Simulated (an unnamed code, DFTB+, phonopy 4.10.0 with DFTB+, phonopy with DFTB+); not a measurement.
# TlSe (Pm-3m): cheap methods against DFT phonons, part 2 of 3

Wanted: phonons of TlSe (Pm-3m) from tight binding beside DFT.

unnamed code; DFT LDA, scalar-relativistic, plane waves, PAW (first level; the others are named where they enter).

So far. Step 4 (Relaxation): Little changed from the start: no atom moved by 0.005 Å and no cell edge by 0.1 %. Step 5 (Tight relaxation): The pressure is down to 2.4e-4 GPa, small enough for phonons.

### 6. Reference phonons by linear response

Linear response needs no supercell and no finite shift, so it serves as the reference.

Input file input.yaml:

```yaml
crystal:
  lattice:
    - [3.6100350867, 0.0, 0.0]
    - [0.0, 3.6100350867, 0.0]
    - [0.0, 0.0, 3.6100350867]
  atoms:
    - { symbol: Tl, position: [0.5, 0.5, 0.5] }
    - { symbol: Se, position: [0.0, 0.0, 0.0] }
kpoints:
  mp_grid: { grid: [12, 12, 12] }
hamiltonian:
  xc: lda
scf:
  occupations: { method: methfessel_paxton, width: 0.15 }
output:
  eigenvalues: true
phonons:
  method: dfpt
  qmesh: [3, 3, 3]
  temperatures: { t_max: 1000, t_step: 50 }
  qpath:
    path:
      - [[0.0, 0.0, 0.0], [0.0, 0.5, 0.0], [0.5, 0.5, 0.0], [0.0, 0.0, 0.0], [0.5, 0.5, 0.5], [0.0, 0.5, 0.0]]
      - [[0.5, 0.5, 0.5], [0.5, 0.5, 0.0]]
    npoints: 12
```

Launch:

```bash
$ dft run input.yaml --threads 2 --pin off --max-ram 5120MiB --backend cpu --events-out ev --progress --plain --runs-dir out
```

Numbers of over 12 decimals in the logs are rounded to 6 here.

The program printed:

```text
[...]
Crystal: 2 atoms, lattice volume = 47.047 Å³
Basis set: ecut = 420 eV, 925 PW (Γ), exchange–correlation on 50×50×50 points (8 copies of the dense FFT grid, shifted against one another)
Bands: 19, of which v1, the nominal top of the filled ones, is band 15 counted from 1 (14 counted from 0)
Symmetry: 48 space group operations
k-points: 84 of 1728
[...]
SCF iter   1: F=—  HF=-16530.030147 eV  |F-HF|=—  |Δ(HF+E_count)|=         —  Δρ=4.86e-3  dr2=9.33e-3  ethr=1.77e-3  ⟨swp⟩=5.7  Hψ=7668  notcnv=0
[...]
SCF iter   9: F=-16530.025162 eV  HF=-16530.025162 eV  |F-HF|=3.64e-12  |Δ(HF+E_count)|=  3.27e-11  S|Δr|=    0.00e0  Δρ=1.58e-7  dr2=8.75e-12  ethr=1.00e-12  ⟨swp⟩=4.3  Hψ=7496  notcnv=0
SCF 1 converged in 9 iterations: F = -16530.025162 eV  dr2 = 8.75e-12
[...]
phonons: the bands overlap, so this run is a metal and interpolates without the dipole-dipole term. If the crystal is really an insulator or semiconductor, its LO-TO splitting is missing
NSCF: frozen V_eff on 84 k-points
WARN: eigensolver did not converge in 2 slots of this pass, the one above among them; of largest residual over every band (k=81): 1 band(s) unlocked (lowest unlocked band 18, counted from 0; max residual 1.64e-4 eV among the unlocked bands, 1.64e-4 eV over every band); of lowest unlocked band (k=80): band 18
[...]
DFPT response loops at q = (0, 0, 0) (fractional): preconditioner auto → Kerker (q_TF=auto, 2.517 Å⁻¹) (partly filled bands, converged f_vac=0.000); β = 1.00, the filter's whole step (`scf.mixing.beta` (0.50) is not read by the response loops under this deck's `scf.mixing.preconditioner`; to damp them name `kerker` or `kerker_dos`, under which they read `scf.mixing.beta`, and type it under 1.00, their step now; both keys bind the ground state too); Broyden in place of MSR1
[...]
SCF converged after 9 iterations
[...]
Free energy (F): -16530.025162 eV
[...]
Internal energy: -16530.023907 eV  (E = F + TS)
E sigma→0 (E₀):  -16530.024848 eV
Entropy (-TS):   -0.001256 eV (-0.628 meV/atom)
Fermi energy:    10.270219 eV
[...]
--- Band table (eV; the first three rows and the last of 84) ---
  k-point 0: bands = [... 11 lower, 5.7287, 8.9930, 8.9930, 8.9930, 16.4296, 16.4296, 19.2678, 19.2678]
  k-point 1: bands = [... 11 lower, 5.4887, 9.0638, 9.0638, 9.1001, 16.4620, 16.5954, 18.9297, 18.9960]
  k-point 2: bands = [... 11 lower, 4.8929, 9.2665, 9.2665, 9.3781, 16.4250, 16.5565, 18.2957, 18.2957]
  k-point 83: bands = [... 11 lower, 7.4371, 8.1591, 8.1591, 8.1591, 10.8978, 10.8978, 10.8978, 26.4254]
--- Phonons (Γ-DFPT): 2 representative perturbations + reference (Σ response iterations 6) ---
  ASR residual: 2.347e-5 → 0.000e0 eV/Å²; symmetrization residual: 1.204e-5 eV/Å²
  ASR residual per site (eV/Å²): 2.35e-5 2.32e-5
  Γ frequencies (cm⁻¹): 0.00 0.00 0.00 50.99 50.99 50.99
--- Phonons (arbitrary-q DFPT): 4 irreducible q on the 3×3×3 mesh ---
  q = [0.0000, 0.0000, 0.0000] (star 1, of the zone-centre solve; hermiticity 4.42e-5, symmetrization 1.94e-10): 0.00 0.00 0.00 50.99 50.99 50.99
  q = [0.0000, 0.0000, 0.3333] (star 6, 4 solved perturbations in 1848 linear systems a pass and spin channel, the states on 588 of 1728 k-point pairs; hermiticity 2.07e-5, symmetrization 4.62e-11): -19.59 -19.59 30.83 30.83 68.31 85.97
[...]
q = [0.3333, 0.3333, 0.3333] (star 8, 2 solved perturbations on 936 of 1728 k-point pairs; hermiticity 5.65e-6, symmetrization 9.22e-12): 53.09 55.08 55.08 90.11 91.67 91.67
  sum rule: each row above includes the acoustic sum rule's correction from the zone centre's row sums; it moved no ω² by more than (0.28 cm⁻¹)²
  mesh force constants: q→R imaginary residual 1.50e-16; ASR residual 2.347e-5 → 0.000e0 eV/Å²; symmetrization residual 2.220e-15 eV/Å²
  interpolated dispersion: 74 rows × 6 modes
  density of states and harmonic sums: on the 18×18×18 q-mesh, interpolated from the force constants of a 3×3×3 supercell (no non-analytic term)
  largest difference from the sums on the solved wave vectors: F 1.00e-1 eV, S 1.23e-4 and C_V 2.78e-5 eV/K
  zero-point energy: 0.019915 eV/cell   skipped modes (ω ≤ 0): 158, of them read as no rigid motion or as one in doubt: 155 (7.361e-1 modes/cell left out, lowest -102.21 cm⁻¹)   left out of the sums: 1.23e-1 of the cell's modes: C_V's classical limit lies that fraction below 3 k_B per atom; for a crystal, a wire or a layer, F and S can be off by more, and a phonons.interpolated_qmesh denser along its periods is the remedy for the sampling
```

Elapsed: 95 s, on 2 threads of AMD EPYC 9R45, shared host; peak memory 2.2 GiB; 3.1 min of CPU time.

Worked out from the results:

```yaml
sum_rule_residual_before_enforcement: 2.35e-5 eV/Å²
lowest_frequency_on_the_path: -102.2 cm⁻¹
share_of_modes_beyond_3i_cm_minus1_on_the_dense_interpolated_mesh: 0.1185
highest_optical_zone_centre_mode_no_lo_to_term: 50.99 cm⁻¹
lowest_optical_zone_centre_mode: 50.99 cm⁻¹
lowest_mode_on_the_q_mesh_acoustic_ones_at_the_zone_centre_apart: -78.83 cm⁻¹
```

Frequencies (cm⁻¹) at each irreducible wavevector; negative means imaginary. Frequencies by wavevector:

```
       q (fractions)  star  mode 1  mode 2  mode 3  mode 4  mode 5  mode 6
               0 0 0     1       0       0       0   50.99   50.99   50.99
          0 0 0.3333     6  -19.59  -19.59   30.83   30.83   68.31   85.97
     0 0.3333 0.3333    12  -78.83    25.7   45.96   55.95   90.64   105.1
0.3333 0.3333 0.3333     8   53.09   55.08   55.08   90.11   91.67   91.67
```

No LO-TO term; unit eigenvectors of the mass-weighted matrix. Modes at Γ, with each element's share of the kinetic energy:

| mode | frequency (cm⁻¹) | symmetry | Tl % | Se % |
| --- | --- | --- | --- | --- |
| 1 | 0.0 | T1u | 72 | 28 |
| 2 | 0.0 | T1u | 72 | 28 |
| 3 | 0.0 | T1u | 72 | 28 |
| 4 | 51.0 | T1u | 28 | 72 |
| 5 | 51.0 | T1u | 28 | 72 |
| 6 | 51.0 | T1u | 28 | 72 |

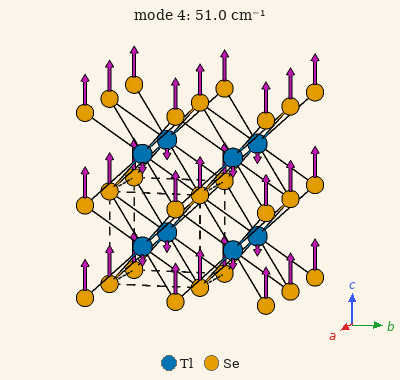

Displacement patterns of mode 4 at Γ; arrows are exaggerated. 2×2×2 cells are drawn. Some periodic images of atoms are drawn too.

The lowest mode on the 3×3×3 mesh, acoustic ones at Γ apart, is imaginary, 79i cm⁻¹.

### 7. Displaced cells, DFTB+ GFN1-xTB

Moving one atom of a 3×3×3 supercell by 0.02 Å and reading all forces gives a row of force constants; symmetry keeps the number of cells small. Extended tight binding keeps a minimal basis and fitted matrix elements, to save cost against DFT; its parameters were fitted to molecules.

This step: GFN1-xTB tight binding, periodic (DFTB+ 25.1).

Input file forces.py:

```python
import os
import numpy as np
from ase.io import read, write
from ase.units import Rydberg
from ase.calculators.dftb import Dftb
from glob import glob

def calculator(label):
    return Dftb(label=label, directory=label, kpts={'size': (4, 4, 4), 'gamma': True}, Hamiltonian_='xTB', Hamiltonian_Method='GFN1-xTB', Hamiltonian_SCCTolerance=1e-8, Hamiltonian_MaxSCCIterations=200, Hamiltonian_Filling='Fermi { Temperature [K] = 1160 }', Hamiltonian_Mixer='Broyden { MixingParameter = 0.1 }')

forces = []
for name in sorted(glob('POSCAR-*')):
    atoms = read(name, format='vasp')
    atoms.calc = calculator(name.replace('POSCAR', 'disp'))
    forces.append(atoms.get_forces())
    print(name, 'energy', round(atoms.get_potential_energy(), 6), 'eV  largest force', round(float(abs(forces[-1]).max()), 5), 'eV/A', flush=True)
np.save('forces.npy', np.array(forces))
```

Input file POSCAR:

```
Tl Se
 1.0000000000000000
     3.6100350867247548   -0.0000000000000000   -0.0000000000000000
    -0.0000000000000000    3.6100350867247548    0.0000000000000000
    -0.0000000000000000    0.0000000000000000    3.6100350867247548
 Tl  Se 
   1   1
Direct
  0.5000000000000000  0.5000000000000000  0.5000000000000000
  0.0000000000000000 -0.0000000000000000  0.0000000000000000
```

Input file displace.py:

```python
import phonopy
from phonopy.interface.calculator import read_crystal_structure, write_supercells_with_displacements
cell, info = read_crystal_structure('POSCAR', interface_mode='vasp')
ph = phonopy.Phonopy(cell, supercell_matrix=[3, 3, 3], primitive_matrix='P')
ph.generate_displacements(distance=0.02)
write_supercells_with_displacements('vasp', ph.supercell, ph.supercells_with_displacements)
ph.save('phonopy_disp.yaml')
print(len(ph.supercells_with_displacements), 'displaced supercells of', len(ph.supercell), 'atoms')
```

Launch:

```bash
$ python displace.py
$ OMP_NUM_THREADS=2 python forces.py
```

The program printed:

```text
POSCAR-001 energy -3405.642897 eV  largest force 0.04228 eV/A
POSCAR-002 energy -3405.642606 eV  largest force 0.0712 eV/A
```

The largest force components lie between 0.042 and 0.071 eV/Å.

### 8. Force constants by phonopy, DFTB+ GFN1-xTB

Forces over shifts give the constants, symmetry fills in the rest, and the drift of the forces is removed so that the acoustic modes vanish at Γ. Only wavevectors that fit the supercell are exact.

Input file phonons.py:

```python
import numpy as np
import phonopy

ph = phonopy.load('phonopy_disp.yaml', produce_fc=False, is_nac=False)
f = np.load('forces.npy')
ph.forces = f - f.mean(axis=1, keepdims=True)
ph.produce_force_constants()
ph.symmetrize_force_constants()
ph.run_mesh([3, 3, 3], is_gamma_center=True)
m = ph.get_mesh_dict()
for q, w, x in zip(m['qpoints'], m['weights'], m['frequencies']):
    print('q', np.round(q, 4), 'weight', w, 'THz', np.round(x, 3))
ph.run_mesh([15, 15, 15], is_gamma_center=True)
ph.run_thermal_properties(temperatures=[100, 300], cutoff_frequency=0.05)
for t, F, S, C in zip(*ph.thermal_properties.thermal_properties):
    print(f'T {t:.0f} K  F {F:.3f} kJ/mol  S {S:.3f} J/K/mol  Cv {C:.3f} J/K/mol')
```

Launch:

```bash
$ python phonons.py
```

The program printed:

```text
<dir> DeprecationWarning: get_mesh_dict() is deprecated. Use the mesh property to access the Mesh result object; its qpoints, weights, frequencies, eigenvectors, and group_velocities attributes replace the dict keys.
  m = ph.get_mesh_dict()
q [0. 0. 0.] weight 1 THz [-0.    -0.     0.     2.604  2.604  2.604]
q [0.3333 0.     0.    ] weight 6 THz [0.735 0.735 2.27  2.631 2.631 3.206]
q [0.3333 0.3333 0.    ] weight 12 THz [0.692 1.322 1.428 1.716 3.55  4.13 ]
q [0.3333 0.3333 0.3333] weight 8 THz [1.291 1.291 1.455 3.799 4.281 4.281]
T 100 K  F -0.024 kJ/mol  S 56.021 J/K/mol  Cv 43.938 J/K/mol
T 300 K  F -17.258 kJ/mol  S 107.827 J/K/mol  Cv 48.874 J/K/mol
```

Numbers from this step:

```yaml
share_of_modes_beyond_3i_cm_minus1_on_the_dense_interpolated_mesh: 0.0059
lowest_frequency_on_the_path: -49.62 cm⁻¹
highest_optical_zone_centre_mode_no_lo_to_term: 86.86 cm⁻¹
lowest_optical_zone_centre_mode: 86.86 cm⁻¹
lowest_mode_on_the_q_mesh_acoustic_ones_at_the_zone_centre_apart: 23.09 cm⁻¹
```

No LO-TO term; unit eigenvectors of the mass-weighted matrix. The modes at Γ (shares of kinetic energy by element, %):

| mode | frequency (cm⁻¹) | symmetry | Tl % | Se % |
| --- | --- | --- | --- | --- |
| 1 | 0.0 | T1u | 72 | 28 |
| 2 | 0.0 | T1u | 72 | 28 |
| 3 | 0.0 | T1u | 72 | 28 |
| 4 | 86.9 | T1u | 28 | 72 |
| 5 | 86.9 | T1u | 28 | 72 |
| 6 | 86.9 | T1u | 28 | 72 |

Frequencies (cm⁻¹) at each irreducible wavevector; negative means imaginary. Frequencies by wavevector:

| q (fractions) | star | mode 1 | mode 2 | mode 3 | mode 4 | mode 5 | mode 6 |
| --- | --- | --- | --- | --- | --- | --- | --- |
| 0 0 0 | 1 | 0 | 0 | 0 | 86.86 | 86.86 | 86.86 |
| 0.3333 0 0 | 6 | 24.5 | 24.5 | 75.7 | 87.77 | 87.77 | 106.9 |
| 0.3333 0.3333 0 | 12 | 23.09 | 44.1 | 47.64 | 57.25 | 118.4 | 137.8 |
| 0.3333 0.3333 0.3333 | 8 | 43.05 | 43.05 | 48.54 | 126.7 | 142.8 | 142.8 |

Phonopy, no LO-TO term. Phonon branches along the path, in cm⁻¹:

```
    point  branch 1  branch 2  branch 3  branch 4  branch 5  branch 6
        Γ         0         0         0        87        87        87
        X        34        34        86        86        86       114
        M       -50        30        47        47       146       146
        Γ         0         0         0        87        87        87
        R        48        48        48       167       167       167
        X        34        34        86        86        86       114
jump to R        48        48        48       167       167       167
        M       -50        30        47        47       146       146
```

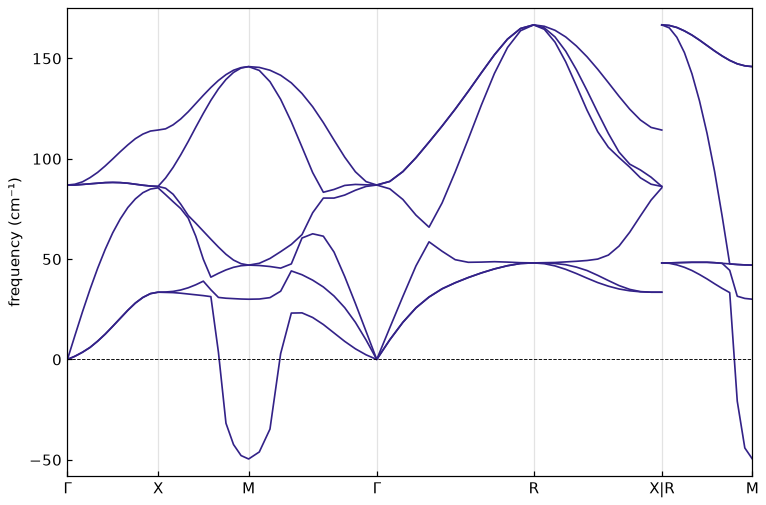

Phonon branches along the path.

The phonon density of states has structure finer than the step of the table below, so its rows give means over 10 cm⁻¹, whole bins alone (the curve runs from -57.4 to 180 cm⁻¹). Peaks (cm⁻¹: height): Se 48.8: 0.0153, 92.2: 0.0317, 120.7: 0.0396, 141.6: 0.041; Tl 33.9: 0.0948, 47.3: 0.0953.

Phonopy on the run's constants, 15x15x15 mesh, Gaussian sigma 2.0 cm-1. Table of phonon density of states by wavenumber; means over each step; values in 1/cm⁻¹/cell:

```
wavenumber (cm⁻¹)       Se       Tl
              -50   3.1e-4        0
              -40   7.1e-4        0
              -30  0.00102   9.3e-6
              -20  0.00126   4.1e-5
              -10   1.9e-4   6.3e-6
                0   2.7e-4   6.0e-4
               10  0.00194  0.00319
               20  0.00420   0.0165
               30  0.00622   0.0659
               40  0.00711   0.0837
               50   0.0128   0.0617
               60  0.00913   0.0223
               70   0.0131   0.0139
               80   0.0240  0.00954
               90   0.0291  0.00669
              100   0.0249  0.00436
              110   0.0239  0.00262
              120   0.0345  0.00272
              130   0.0325  0.00241
              140   0.0388  0.00244
              150   0.0234  0.00107
              160  0.00982   1.5e-4
              170   8.7e-4   4.5e-6
```

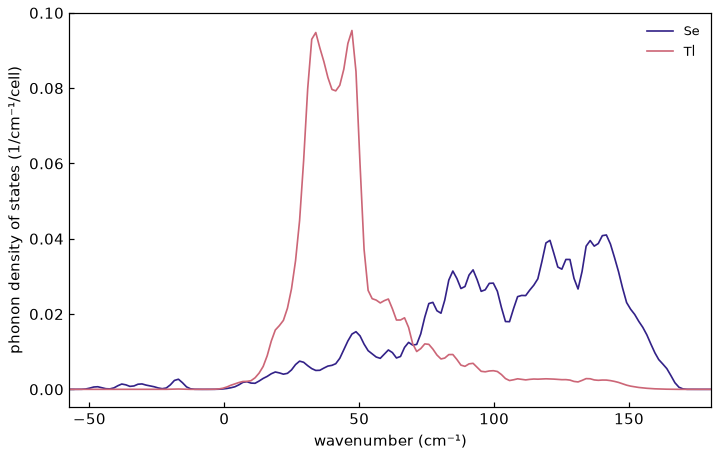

Phonon density of states, plotted against wavenumber.

The thermal lines of the log leave the imaginary modes out and are not taken as results.

The top of the spectrum, reached at another wavevector, goes from 117 cm⁻¹ in the first level to 167 cm⁻¹ in the same cell, which was relaxed with LDA and not with GFN1-xTB. The imaginary modes of the first level are gone. Between the solved points the interpolation dips to 50i cm⁻¹, which a larger supercell would have to confirm.

### 9. The two compared: unnamed-code LDA and DFTB+ GFN1-xTB

Modes are matched by rank at each shared wavevector, so modes of unlike symmetry can be paired where their order differs.

Worked out from the results:

| Quantity | Value |
| --- | --- |
| root-mean-square difference | 39.79 cm⁻¹ |
| largest difference | 101.9 cm⁻¹ |
| root-mean-square difference on the path | 37.6 cm⁻¹ |
| largest difference on the path | 117.1 cm⁻¹ |

The 12 of 21 modes that differ most. Frequencies side by side:

```
q (reciprocal lattice)  mode  unnamed LDA (cm⁻¹)  DFTB+ GFN1-xTB (cm⁻¹)
                 0 0 0     4              50.99                  86.86
                 0 0 0     5              50.99                  86.86
                 0 0 0     6              50.99                  86.86
            0 0 0.3333     1             -19.59                   24.5
            0 0 0.3333     2             -19.59                   24.5
            0 0 0.3333     3              30.83                   75.7
            0 0 0.3333     4              30.83                  87.77
       0 0.3333 0.3333     1             -78.83                  23.09
       0 0.3333 0.3333     6              105.1                  137.8
  0.3333 0.3333 0.3333     4              90.11                  126.7
  0.3333 0.3333 0.3333     5              91.67                  142.8
  0.3333 0.3333 0.3333     6              91.67                  142.8
```

Lines: unnamed-code LDA. The phonon branches at the labelled points (cm⁻¹):

```
point  branch 1  branch 2  branch 3  branch 4  branch 5  branch 6
    Γ         0         0         0        51        51        51
    X       -33       -33        31        31        78        96
    M      -102        19        54        54       117       117
    Γ         0         0         0        51        51        51
    R        66        66        66       114       114       114
    X       -33       -33        31        31        78        96
    R        66        66        66       114       114       114
    M      -102        19        54        54       117       117
```

The same for DFTB+ GFN1-xTB:

(Unchanged from step 8.)

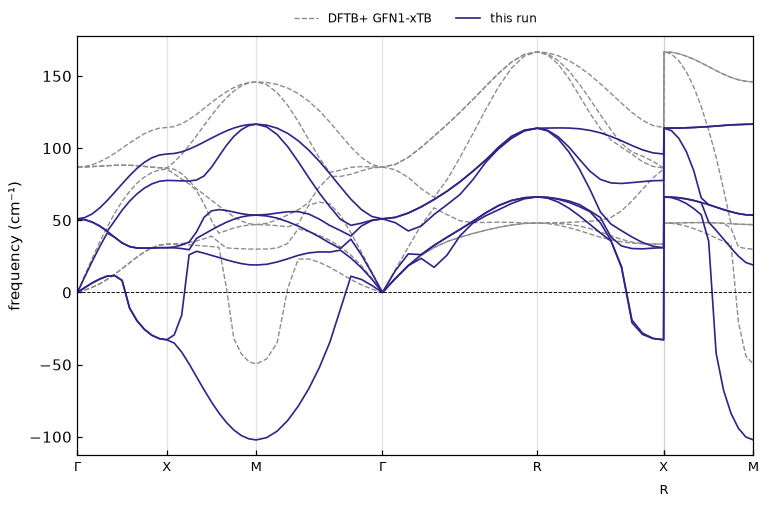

Phonon branches along the path; dashed: DFTB+ GFN1-xTB.

Differences on the mesh leave out the acoustic modes at Γ and count each listed wavevector once.

The largest difference on the solved modes is 101.9 cm⁻¹, 87 % of the first level's highest frequency, between 79i and 23 cm⁻¹ as paired by rank.

### 10. Relaxing the cell, DFTB+ GFN1-xTB

A level has its own equilibrium cell, which is sought here; levels that aren't relaxed below take the first one's cell. 

Input file relax.py:

```python
import os
import numpy as np
from ase.io import read, write
from ase.units import Rydberg
from ase.calculators.dftb import Dftb
from ase.constraints import FixSymmetry
from ase.optimize import BFGS
from ase.filters import FrechetCellFilter

def calculator(label):
    return Dftb(label=label, directory=label, kpts={'size': (12, 12, 12), 'gamma': True}, Hamiltonian_='xTB', Hamiltonian_Method='GFN1-xTB', Hamiltonian_SCCTolerance=1e-8, Hamiltonian_MaxSCCIterations=200, Hamiltonian_Filling='Fermi { Temperature [K] = 1160 }', Hamiltonian_Mixer='Broyden { MixingParameter = 0.1 }')

atoms = read('POSCAR')
atoms.set_constraint(FixSymmetry(atoms))
atoms.calc = calculator('relax')
opt = BFGS(FrechetCellFilter(atoms), trajectory='relax.traj')
if not opt.run(fmax=0.002, steps=60):
    raise RuntimeError('relaxation not converged')
print('cell', atoms.cell.cellpar().round(4), 'volume per atom', round(atoms.get_volume() / len(atoms), 4))
atoms.set_constraint()
if not os.environ.get('OMPI_COMM_WORLD_RANK', '0').strip('0'):
    write('POSCAR_relaxed', atoms, format='vasp', direct=True, parallel=False)
```

POSCAR is that of step 7.

Launch:

```bash
$ OMP_NUM_THREADS=2 python relax.py
```

The program printed:

```text
[clock times left out]
Step          Energy          fmax
BFGS:    0     -126.134937        0.620145
BFGS:    1     -126.148635        0.493269
BFGS:    2     -126.169401        0.013140
BFGS:    3     -126.169273        0.000589
cell [ 3.6908  3.6908  3.6908 90.     90.     90.    ] volume per atom 25.1378
```

The steps of the relaxation:

```csv
step,energy less that of the first step (eV),volume (Å³)
1,0.0000,47.05
2,-0.0137,47.68
3,-0.0345,50.20
4,-0.0343,50.28
```

```
conventional cell, symmetrised  before  after  change
                         a (Å)   3.610  3.691  +2.2 %
                         b (Å)   3.610  3.691  +2.2 %
                         c (Å)   3.610  3.691  +2.2 %
              volume (Å³/atom)   23.52  25.14  +6.9 %
```

Final coordinates:

```cif
data_structure
_symmetry_space_group_name_H-M 'P 1'
_symmetry_Int_Tables_number 1
_cell_length_a 3.6908
_cell_length_b 3.6908
_cell_length_c 3.6908
_cell_angle_alpha 90.000
_cell_angle_beta 90.000
_cell_angle_gamma 90.000
_cell_volume 50.28
loop_
_atom_site_label
_atom_site_type_symbol
_atom_site_fract_x
_atom_site_fract_y
_atom_site_fract_z
_atom_site_occupancy
Tl1 Tl 0.50000 0.50000 0.50000 1
Se2 Se 0.00000 0.00000 0.00000 1
```

Numbers from this step:

```yaml
volume_per_atom: 25.14 Å³
```

Its volume is 6.9 % above that of the first level.

### 11. Forces on displaced supercells, DFTB+ GFN1-xTB (own cell)

forces.py is that of step 7.

Input file POSCAR:

```
Tl Se
 1.0000000000000000
     3.6907877999999985    0.0000000000000000    0.0000000000000000
     0.0000000000000000    3.6907877999999985    0.0000000000000000
     0.0000000000000000    0.0000000000000000    3.6907877999999985
 Tl  Se 
   1   1
Direct
  0.4999999999999999  0.4999999999999999  0.4999999999999999
  0.0000000000000000  0.0000000000000000  0.0000000000000000
```

displace.py is that of step 7.

Launch:

```bash
$ python displace.py
$ OMP_NUM_THREADS=2 python forces.py
```

The program printed:

```text
POSCAR-001 energy -3406.570144 eV  largest force 0.02574 eV/A
POSCAR-002 energy -3406.569942 eV  largest force 0.04698 eV/A
```

The largest force components lie between 0.026 and 0.047 eV/Å.

(Part 2 of 3 ends here.)

[Host names and launcher messages were left out of these logs when they were recorded.]

[Logs are printed without paths, hosts, clocks, repeated set-up lines and the standing remarks that a program may print on its own settings, such as how far it seeks lower states.]

[Hosts, paths, dates, database ids (printed as entryN), source tags and the programs' standing remarks are cut or masked in the printed files.]
